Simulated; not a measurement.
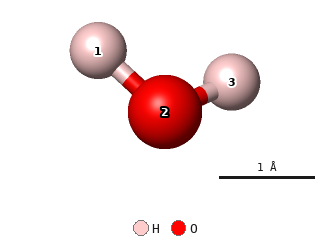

Figure 1. The input geometry (ball-and-stick view, seen at a tilt; atoms are numbered from 1 in the order of the input).

# Single-point calculation, with input and output: H₂O

System: H₂O.
Method: RHF-CCSD(T), frozen core/def2-TZVPP.

The geometry comes from this level: PBE0-D4/def2-TZVP.

Input file
```yaml
crystal:
  periodic: [false, false, false]
  atoms:
    - {symbol: H, position_ang: [1.478220, -1.084016, 0.183631]}
    - {symbol: O, position_ang: [0.995003, -0.308481, 0.476474]}
    - {symbol: H, position_ang: [1.609237, 0.421458, 0.373205]}
basis:
  gaussian: {orbitals: def2-TZVPP}
correlation: {method: ccsd_t}
```

Hardware: 4 threads of Arm Neoverse V2, 23 GiB of memory available, shared host.

Command:
```bash
dft run in.yaml --threads 4 --pin off --events-out ev --progress --plain --max-ram 9574MiB
```

What the program printed
```
Functional definition: HF
  name "HF"
  cite "Fock, Z. Phys. 61, 126 (1930) doi:10.1007/BF01340294"
  parent pbe
  exchange = exact_x
  correlation = 0
361 factors; integrals over basis functions are off by at most 7.6e-4 eV
mean field evaluation 1: about -2067.9890 eV, gradient 3.3e1 eV
mean field evaluation 2: about -2067.9886 eV, gradient 3.3e1 eV
mean field evaluation 4: about -2069.7552 eV, gradient 1.4e0 eV
mean field evaluation 8: about -2069.7625 eV, gradient 2.7e-5 eV
mean field evaluation 16: about -2069.7620 eV, gradient 3.3e-1 eV
mean field -2069.76247272 eV, -76.0623679371 hartree, gradient 3.6e-6 eV, S^2 0.000000; 0 other end points of the search recorded, 0 dependent functions left out
1 core orbitals not correlated: weight in the atoms' cores, before any rotation towards them, 1.000 or more for the frozen orbitals, at most 0.000 for the correlated occupied ones
reference -2069.76247272 eV, -76.0623679371 hartree; 4, 4 occupied and 54, 54 virtual orbitals, 361 factors
second order -7.10551966 eV of doubles, -0.00000000 eV of singles
cycle   1  -7.11159453 eV  change   -6.1e-3 eV  update   4.1e-2
cycle   2  -7.24299729 eV  change   -1.3e-1 eV  update   1.1e-2
cycle   3  -7.26696494 eV  change   -2.4e-2 eV  update   4.3e-3
cycle   4  -7.26558933 eV  change    1.4e-3 eV  update   8.0e-4
cycle   5  -7.26597685 eV  change   -3.9e-4 eV  update   2.9e-4
cycle   6  -7.26604735 eV  change   -7.1e-5 eV  update   7.7e-5
cycle   7  -7.26604422 eV  change    3.1e-6 eV  update   2.6e-5
cycle   8  -7.26604105 eV  change    3.2e-6 eV  update   7.2e-6
perturbative correction -0.20739769 eV, -0.0076217246 hartree
Total energy: -2077.23591147 eV, -76.3370117453 hartree
```

Summary

| quantity | value |
| --- | --- |
| outcome | converged |
| total energy | −2077.2359 eV |
| mean-field energy | −2069.7625 eV |
| CCSD correlation | −7.2660 eV |
| (T) correction | −0.2074 eV |
| T1 diagnostic | 0.008 |
| SCF solution under orbital rotations | stable |
| peak memory | 0.42 GiB |

Timing: the CCSD(T)/def2-TZVPP run behind this (3 atoms in its input) took 0.2 s of wall time on 4 threads of Arm Neoverse V2. The machine was shared with other jobs. The program was a development build.
